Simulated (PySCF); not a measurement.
# C₃H₄Si (triplet): electronic structure in real space

Aim: take C₃H₄Si (triplet) and see where an electron leaves and enters, measure its response to a uniform field and analyse its density (charges, bond critical points, surface potential).

The runs use PySCF 2.14.0; levels as typed in each script, gas phase, geometry from GFN2-xTB.

## (1) Starting geometry

SMILES `C#C[C][SiH3]`, 8 atoms, charge 0, spin multiplicity 3.

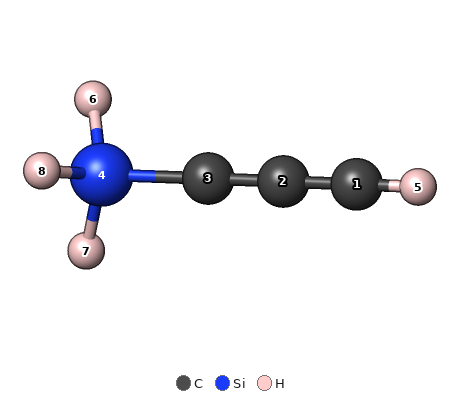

The structure; carbon dark grey, silicon blue, hydrogen pink; atoms are numbered from 1 in the order of the file.

Geometry (Å):

```xyz
8
C3H4Si
C     2.6954   -0.0008    0.0002
C     1.4458    0.0005    0.0000
C     0.1632    0.0029   -0.0001
Si   -1.6555   -0.0008    0.0000
H     3.7435   -0.0038   -0.0009
H    -2.1309    1.3774   -0.1766
H    -2.1307   -0.8419   -1.1048
H    -2.1308   -0.5361    1.2813
```

## (2) Removing and adding an electron (TPSS/def2-svp)

input.py

```python
import numpy as np
from pyscf import gto, scf, dft
from pyscf.scf import atom_ks, atom_hf
from scipy.linalg import block_diag

def solve(mol, dm0=None, hcore=None):
    mf = (dft.UKS if mol.spin else dft.RKS)(mol, xc='tpss')
    mf.grids.level = 3
    mf = mf.density_fit(auxbasis='def2-universal-jkfit')
    mf.conv_tol, mf.max_cycle = 1e-8, 80
    if hcore is not None:
        mf.get_hcore = lambda *args: hcore
    mf.kernel(dm0)
    if not mf.converged:
        mf = mf.newton().run(mf.mo_coeff, mf.mo_occ, max_cycle=30)
    assert mf.converged, 'SCF not converged'
    return mf

mol = gto.M(atom='''
C      2.69542    -0.00075     0.00021
C      1.44575     0.00047     0.00004
C      0.16322     0.00289    -0.00013
Si    -1.65554    -0.00080     0.00002
H      3.74354    -0.00384    -0.00087
H     -2.13089     1.37743    -0.17662
H     -2.13069    -0.84194    -1.10478
H     -2.13076    -0.53606     1.28133
''', basis='def2-svp', charge=0, spin=2, verbose=4)
mf = solve(mol)
out = dict(e0=mf.e_tot, dm0=mf.make_rdm1(), c=mf.mo_coeff, occ=mf.mo_occ, eps=mf.mo_energy)
for name, dq, spin in [('cation', 1, 1), ('anion', -1, 1)]:
    ion = mol.copy().set(charge=mol.charge + dq, spin=spin).build()
    mi = solve(ion)
    if spin and dq > 0 and mol.nao < 130:
        c, _, stable, _ = mi.stability(return_status=True)
        if not stable:
            mi = solve(ion, mi.make_rdm1(c, mi.mo_occ))
    print(name, 'vertical energy change / eV', (mi.e_tot - mf.e_tot) * 27.211386)
    out.update({'e_' + name: mi.e_tot, 'dm_' + name: mi.make_rdm1(), 's2_' + name: mi.spin_square()[0], 'eps_' + name: mi.mo_energy, 'occ_' + name: mi.mo_occ})
# spherically averaged free atoms, for the promolecule
atm = atom_ks.get_atm_nrks(mol, xc='tpss')
pro = block_diag(*[(atm[a[0]][2] * atm[a[0]][3]) @ atm[a[0]][2].T for a in mol._atom])
np.savez('result.npz', pro=pro, **out)
```

Run with:

```
$ OMP_NUM_THREADS=1 python input.py
```

What it wrote:

```text
[ENV] PYSCF_TMPDIR <dir>
[ENV] PYSCF_MAX_MEMORY 1375
[INPUT] verbose = 4
[INPUT] num. atoms = 8
[INPUT] num. electrons = 36
[INPUT] charge = 0
[INPUT] spin (= nelec alpha-beta = 2S) = 2
[INPUT] symmetry False subgroup None
[INPUT] Mole.unit = angstrom
[INPUT] Symbol           X                Y                Z      unit          X                Y                Z       unit  Magmom
[INPUT]  1 C      2.695420000000  -0.000750000000   0.000210000000 AA    5.093605590675  -0.001417294593   0.000396842486 Bohr   0.0
[INPUT]  2 C      1.445750000000   0.000470000000   0.000040000000 AA    2.732071544590   0.000888171279   0.000075589045 Bohr   0.0
[INPUT]  3 C      0.163220000000   0.002890000000  -0.000130000000 AA    0.308441098052   0.005461308500  -0.000245664396 Bohr   0.0
[INPUT]  4 Si    -1.655540000000  -0.000800000000   0.000020000000 AA   -3.128517188262  -0.001511780900   0.000037794522 Bohr   0.0
[INPUT]  5 H      3.743540000000  -0.003840000000  -0.000870000000 AA    7.074265336354  -0.007256548318  -0.001644061728 Bohr   0.0
[INPUT]  6 H     -2.130890000000   1.377430000000  -0.176620000000 AA   -4.026798501574   2.602965455760  -0.333763428121 Bohr   0.0
[INPUT]  7 H     -2.130690000000  -0.841940000000  -1.104780000000 AA   -4.026420556350  -1.591036013316  -2.087731627897 Bohr   0.0
[INPUT]  8 H     -2.130760000000  -0.536060000000   1.281330000000 AA   -4.026552837178  -1.013006586334   2.421362775189 Bohr   0.0

nuclear repulsion = 117.275473825698
number of shells = 38
number of NR pGTOs = 136
number of NR cGTOs = 80
basis = def2-svp
ecp = {}

******** <class 'pyscf.df.df_jk.DFUKS'> ********
method = DFUKS
initial guess = minao
damping factor = 0
level_shift factor = 0
DIIS = <class 'pyscf.scf.diis.CDIIS'>
diis_start_cycle = 1
diis_space = 8
diis_damp = 0
SCF conv_tol = 1e-08
SCF conv_tol_grad = None
SCF max_cycles = 80
direct_scf = False
number electrons alpha = 19  beta = 17
XC library pyscf.dft.libxc version 7.0.0
    S. Lehtola, C. Steigemann, M. J.T. Oliveira, and M. A.L. Marques.,  SoftwareX 7, 1–5 (2018)
XC functionals = tpss
    J. Tao, J. P. Perdew, V. N. Staroverov, and G. E. Scuseria.,  Phys. Rev. Lett. 91, 146401 (2003)
    J. P. Perdew, J. Tao, V. N. Staroverov, and G. E. Scuseria.,  J. Chem. Phys. 120, 6898 (2004)
    J. Tao, J. P. Perdew, V. N. Staroverov, and G. E. Scuseria.,  Phys. Rev. Lett. 91, 146401 (2003)
    J. P. Perdew, J. Tao, V. N. Staroverov, and G. E. Scuseria.,  J. Chem. Phys. 120, 6898 (2004)
radial grids:
    Treutler-Ahlrichs [JCP 102, 346 (1995); DOI:10.1063/1.469408] (M4) radial grids

becke partition: Becke, JCP 88, 2547 (1988); DOI:10.1063/1.454033
pruning grids: <function nwchem_prune at 0xf2149c19b600>
grids dens level: 3
symmetrized grids: False
atomic radii adjust function: <function treutler_atomic_radii_adjust at 0xf2149c1d0540>
small_rho_cutoff = 0
Set gradient conv threshold to 0.0001
tot grids = 100768
init E= -406.158783954415
[... the frontier-level lines of each cycle are left out ...]


cycle= 1 E= -405.897972519062  delta_E= 0.261  |g|= 0.222  |ddm|= 2.37
cycle= 2 E= -405.863366587672  delta_E= 0.0346  |g|= 0.335  |ddm|= 0.601
cycle= 3 E= -405.918658774185  delta_E= -0.0553  |g|= 0.149  |ddm|= 0.43
cycle= 4 E= -405.930126496265  delta_E= -0.0115  |g|= 0.0616  |ddm|= 0.177
cycle= 5 E= -405.932474228643  delta_E= -0.00235  |g|= 0.025  |ddm|= 0.0818
cycle= 6 E= -405.932887981501  delta_E= -0.000414  |g|= 0.0058  |ddm|= 0.0333
cycle= 7 E= -405.932931142013  delta_E= -4.32e-05  |g|= 0.00175  |ddm|= 0.0169
cycle= 8 E= -405.932934815028  delta_E= -3.67e-06  |g|= 0.000438  |ddm|= 0.00429
cycle= 9 E= -405.932934972096  delta_E= -1.57e-07  |g|= 0.000127  |ddm|= 0.0009
cycle= 10 E= -405.932934985573  delta_E= -1.35e-08  |g|= 3.7e-05  |ddm|= 0.000248
cycle= 11 E= -405.932934987105  delta_E= -1.53e-09  |g|= 9.84e-06  |ddm|= 9.27e-05
Extra cycle  E= -405.93293498719  delta_E= -8.52e-11  |g|= 7.99e-06  |ddm|= 2.4e-05
converged SCF energy = -405.93293498719  <S^2> = 2.0455953  2S+1 = 3.0302444

******** <class 'pyscf.df.df_jk.DFUKS'> ********
method = DFUKS
initial guess = minao
damping factor = 0
level_shift factor = 0
DIIS = <class 'pyscf.scf.diis.CDIIS'>
diis_start_cycle = 1
diis_space = 8
diis_damp = 0
SCF conv_tol = 1e-08
SCF conv_tol_grad = None
SCF max_cycles = 80
direct_scf = False
number electrons alpha = 18  beta = 17
XC library pyscf.dft.libxc version 7.0.0
    S. Lehtola, C. Steigemann, M. J.T. Oliveira, and M. A.L. Marques.,  SoftwareX 7, 1–5 (2018)
XC functionals = tpss
    J. Tao, J. P. Perdew, V. N. Staroverov, and G. E. Scuseria.,  Phys. Rev. Lett. 91, 146401 (2003)
    J. P. Perdew, J. Tao, V. N. Staroverov, and G. E. Scuseria.,  J. Chem. Phys. 120, 6898 (2004)
    J. Tao, J. P. Perdew, V. N. Staroverov, and G. E. Scuseria.,  Phys. Rev. Lett. 91, 146401 (2003)
    J. P. Perdew, J. Tao, V. N. Staroverov, and G. E. Scuseria.,  J. Chem. Phys. 120, 6898 (2004)
radial grids:
    Treutler-Ahlrichs [JCP 102, 346 (1995); DOI:10.1063/1.469408] (M4) radial grids

becke partition: Becke, JCP 88, 2547 (1988); DOI:10.1063/1.454033
pruning grids: <function nwchem_prune at 0xf2149c19b600>
grids dens level: 3
symmetrized grids: False
atomic radii adjust function: <function treutler_atomic_radii_adjust at 0xf2149c1d0540>
small_rho_cutoff = 0
Set gradient conv threshold to 0.0001
tot grids = 100768
init E= -406.158783954415



...
cycle= 3 E= -405.941398772266  delta_E= -0.562  |g|= 0.113  |ddm|= 3.53
cycle= 4 E= -405.948626740331  delta_E= -0.00723  |g|= 0.0644  |ddm|= 0.283
cycle= 5 E= -405.949042353159  delta_E= -0.000416  |g|= 0.0493  |ddm|= 0.132
cycle= 6 E= -405.950764290514  delta_E= -0.00172  |g|= 0.0157  |ddm|= 0.0891
cycle= 7 E= -405.950902283379  delta_E= -0.000138  |g|= 0.00406  |ddm|= 0.019
cycle= 8 E= -405.950914516269  delta_E= -1.22e-05  |g|= 0.0012  |ddm|= 0.00842
cycle= 9 E= -405.950916577225  delta_E= -2.06e-06  |g|= 0.000271  |ddm|= 0.00415
cycle= 10 E= -405.950916658828  delta_E= -8.16e-08  |g|= 7.19e-05  |ddm|= 0.00084
cycle= 11 E= -405.950916665252  delta_E= -6.42e-09  |g|= 2.23e-05  |ddm|= 0.000249
Extra cycle  E= -405.950916666025  delta_E= -7.73e-10  |g|= 1.74e-05  |ddm|= 0.000119
converged SCF energy = -405.950916666025  <S^2> = 0.76317011  2S+1 = 2.013127
anion vertical energy change / eV -0.4893064037130041
Spherically averaged atomic KS for {'C', 'Si', 'H'}

******** <class 'pyscf.scf.atom_ks.AtomSphAverageRKS'> ********
method = AtomSphAverageRKS
initial guess = vsap
damping factor = 0
level_shift factor = 0
diis_start_cycle = 1
diis_space = 12
SCF conv_tol = 1e-09
SCF conv_tol_grad = None
SCF max_cycles = 50
direct_scf = True
direct_scf_tol = 1e-13
XC library pyscf.dft.libxc version 7.0.0
    S. Lehtola, C. Steigemann, M. J.T. Oliveira, and M. A.L. Marques.,  SoftwareX 7, 1–5 (2018)
XC functionals = tpss
    J. Tao, J. P. Perdew, V. N. Staroverov, and G. E. Scuseria.,  Phys. Rev. Lett. 91, 146401 (2003)
    J. P. Perdew, J. Tao, V. N. Staroverov, and G. E. Scuseria.,  J. Chem. Phys. 120, 6898 (2004)
    J. Tao, J. P. Perdew, V. N. Staroverov, and G. E. Scuseria.,  Phys. Rev. Lett. 91, 146401 (2003)
    J. P. Perdew, J. Tao, V. N. Staroverov, and G. E. Scuseria.,  J. Chem. Phys. 120, 6898 (2004)
radial grids:
    Treutler-Ahlrichs [JCP 102, 346 (1995); DOI:10.1063/1.469408] (M4) radial grids

becke partition: Becke, JCP 88, 2547 (1988); DOI:10.1063/1.454033
pruning grids: <function nwchem_prune at 0xf2149c19b600>
grids dens level: 3
symmetrized grids: False
atomic radii adjust function: <function treutler_atomic_radii_adjust at 0xf2149c1d0540>
User specified grid scheme (100, 434)
small_rho_cutoff = 0
Set gradient conv threshold to 3.16228e-05
tot grids = 24752
init E= 79.5468691096192
cycle= 1 E= 79.5289289647825  delta_E= -0.0179  |g|=    0  |ddm|= 0.647
cycle= 2 E= 79.5237332872457  delta_E= -0.0052  |g|=    0  |ddm|= 0.335
cycle= 3 E= 79.521227510852  delta_E= -0.00251  |g|=    0  |ddm|= 0.167
cycle= 4 E= 79.5210059342807  delta_E= -0.000222  |g|=    0  |ddm|= 0.068
cycle= 5 E= 79.5209044769515  delta_E= -0.000101  |g|=    0  |ddm|= 0.034
cycle= 6 E= 79.520894921168  delta_E= -9.56e-06  |g|=    0  |ddm|= 0.0141
cycle= 7 E= 79.5208905926189  delta_E= -4.33e-06  |g|=    0  |ddm|= 0.00704
cycle= 8 E= 79.5208901793878  delta_E= -4.13e-07  |g|=    0  |ddm|= 0.00293
cycle= 9 E= 79.5208899926252  delta_E= -1.87e-07  |g|=    0  |ddm|= 0.00146
cycle= 10 E= 79.5208899747432  delta_E= -1.79e-08  |g|=    0  |ddm|= 0.000609
cycle= 11 E= 79.5208899666651  delta_E= -8.08e-09  |g|=    0  |ddm|= 0.000304
cycle= 12 E= 79.5208899658911  delta_E= -7.74e-10  |g|=    0  |ddm|= 0.000127
Extra cycle  E= 79.5208899656272  delta_E= -2.64e-10  |g|=    0  |ddm|= 7.39e-05
Atomic HF for atom  C  converged. SCF energy = 79.5208899656272

******** <class 'pyscf.scf.atom_ks.AtomSphAverageRKS'> ********
method = AtomSphAverageRKS
initial guess = vsap
damping factor = 0
level_shift factor = 0
diis_start_cycle = 1
diis_space = 12
SCF conv_tol = 1e-09
SCF conv_tol_grad = None
SCF max_cycles = 50
direct_scf = True
direct_scf_tol = 1e-13
XC library pyscf.dft.libxc version 7.0.0
    S. Lehtola, C. Steigemann, M. J.T. Oliveira, and M. A.L. Marques.,  SoftwareX 7, 1–5 (2018)
XC functionals = tpss
    J. Tao, J. P. Perdew, V. N. Staroverov, and G. E. Scuseria.,  Phys. Rev. Lett. 91, 146401 (2003)
    J. P. Perdew, J. Tao, V. N. Staroverov, and G. E. Scuseria.,  J. Chem. Phys. 120, 6898 (2004)
    J. Tao, J. P. Perdew, V. N. Staroverov, and G. E. Scuseria.,  Phys. Rev. Lett. 91, 146401 (2003)
    J. P. Perdew, J. Tao, V. N. Staroverov, and G. E. Scuseria.,  J. Chem. Phys. 120, 6898 (2004)
radial grids:
    Treutler-Ahlrichs [JCP 102, 346 (1995); DOI:10.1063/1.469408] (M4) radial grids

becke partition: Becke, JCP 88, 2547 (1988); DOI:10.1063/1.454033
pruning grids: <function nwchem_prune at 0xf2149c19b600>
grids dens level: 3
symmetrized grids: False
atomic radii adjust function: <function treutler_atomic_radii_adjust at 0xf2149c1d0540>
User specified grid scheme (100, 434)
small_rho_cutoff = 0
Set gradient conv threshold to 3.16228e-05
tot grids = 24008
init E= -171.977094553483
cycle= 1 E= -171.978242342769  delta_E= -0.00115  |g|=    0  |ddm|= 0.0822
cycle= 2 E= -171.978309713844  delta_E= -6.74e-05  |g|=    0  |ddm|= 0.0509
cycle= 3 E= -171.978319600447  delta_E= -9.89e-06  |g|=    0  |ddm|= 0.0205
cycle= 4 E= -171.97832112695  delta_E= -1.53e-06  |g|=    0  |ddm|= 0.00817
cycle= 5 E= -171.97832136369  delta_E= -2.37e-07  |g|=    0  |ddm|= 0.00322
cycle= 6 E= -171.978321400408  delta_E= -3.67e-08  |g|=    0  |ddm|= 0.00127
cycle= 7 E= -171.978321406103  delta_E= -5.69e-09  |g|=    0  |ddm|= 0.000501
cycle= 8 E= -171.978321407086  delta_E= -9.83e-10  |g|=    0  |ddm|= 0.000107
Extra cycle  E= -171.978321407139  delta_E= -5.34e-11  |g|=    0  |ddm|= 4.86e-05
Atomic HF for atom  Si  converged. SCF energy = -171.978321407139

******** <class 'pyscf.scf.atom_ks.AtomSphAverageRKS'> ********
method = AtomSphAverageRKS
initial guess = vsap
damping factor = 0
level_shift factor = 0
diis_start_cycle = 1
diis_space = 12
SCF conv_tol = 1e-09
SCF conv_tol_grad = None
SCF max_cycles = 50
direct_scf = True
direct_scf_tol = 1e-13
XC library pyscf.dft.libxc version 7.0.0
    S. Lehtola, C. Steigemann, M. J.T. Oliveira, and M. A.L. Marques.,  SoftwareX 7, 1–5 (2018)
XC functionals = tpss
    J. Tao, J. P. Perdew, V. N. Staroverov, and G. E. Scuseria.,  Phys. Rev. Lett. 91, 146401 (2003)
    J. P. Perdew, J. Tao, V. N. Staroverov, and G. E. Scuseria.,  J. Chem. Phys. 120, 6898 (2004)
    J. Tao, J. P. Perdew, V. N. Staroverov, and G. E. Scuseria.,  Phys. Rev. Lett. 91, 146401 (2003)
    J. P. Perdew, J. Tao, V. N. Staroverov, and G. E. Scuseria.,  J. Chem. Phys. 120, 6898 (2004)
radial grids:
    Treutler-Ahlrichs [JCP 102, 346 (1995); DOI:10.1063/1.469408] (M4) radial grids

becke partition: Becke, JCP 88, 2547 (1988); DOI:10.1063/1.454033
pruning grids: <function nwchem_prune at 0xf2149c19b600>
grids dens level: 3
symmetrized grids: False
atomic radii adjust function: <function treutler_atomic_radii_adjust at 0xf2149c1d0540>
User specified grid scheme (100, 434)
small_rho_cutoff = 0
Set gradient conv threshold to 3.16228e-05
tot grids = 26240
init E= 116.828199613217
cycle= 1 E= 116.818116289956  delta_E= -0.0101  |g|=    0  |ddm|= 0.24
cycle= 2 E= 116.818111619216  delta_E= -4.67e-06  |g|=    0  |ddm|= 0.00528
cycle= 3 E= 116.818111599026  delta_E= -2.02e-08  |g|=    0  |ddm|= 0.000347
cycle= 4 E= 116.818111598942  delta_E= -8.45e-11  |g|=    0  |ddm|= 2.24e-05
Extra cycle  E= 116.818111598941  delta_E= -3.55e-13  |g|=    0  |ddm|= 1.45e-06
Atomic HF for atom  H  converged. SCF energy = 116.818111598941
```

Wall time 3.8 min (1 thread of Arm Neoverse V1, shared host); peak memory 0.52 GiB.

The free atoms at the end serve only for the promolecule density; their printed energies are not used.

(Part 1 of 3 ends here.)
